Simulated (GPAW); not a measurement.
# Bands of PbI₂ along high-symmetry lines

PbI₂ in the trigonal space group P3̄m1, a = 4.555 Å and c = 6.977 Å. These bands were taken from a PBE calculation by GPAW (a plane-wave cutoff of 450 eV). Dots are the computed points. Zero is the top of the valence band.

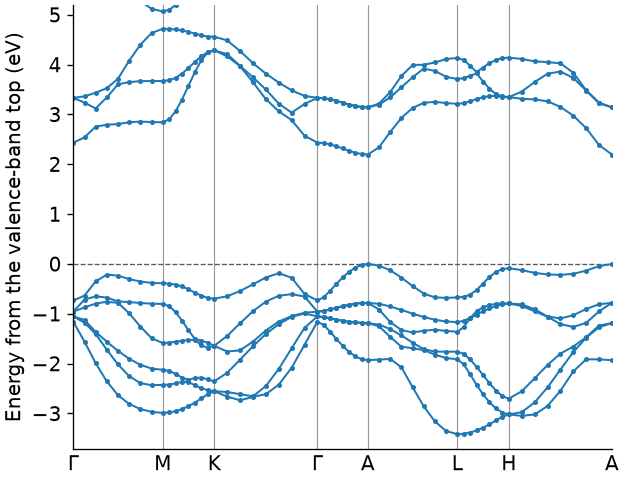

Both band edges lie at A on this path. The gap is 2.20 eV and direct on this path, to within 0.01 eV. The uppermost set of filled bands, six in number, spans 3.4 eV on these lines. Gaps from PBE tend to fall short of measured ones, often by a third or more. Spin–orbit coupling is left out; with Pb and I in the crystal it would split and shift some of these bands, gaps included.

| point | highest filled (eV) | lowest empty (eV) | difference (eV) |
| --- | --- | --- | --- |
| Γ | −0.73 | 2.43 | 3.17 |
| M | −0.39 | 2.84 | 3.23 |
| K | −0.70 | 4.29 | 4.98 |
| A | 0.00 | 2.20 | 2.20 |
| L | −0.67 | 3.21 | 3.88 |
| H | −0.08 | 3.35 | 3.43 |

Measured cost of this study's runs, whether or not they are used above (GPAW, PBE, PbI2, 3 atoms, cutoff 450 eV), all on 8 MPI ranks of AMD EPYC 9R45 (Zen 5), shared host:

| run | k-mesh | wall time |
| --- | --- | --- |
| SCF | 6×6×4 | 4.5 s |
| bands | – | 7.8 s |

Each time is that of one step. Some steps read the files of earlier runs, which need not all be listed here.
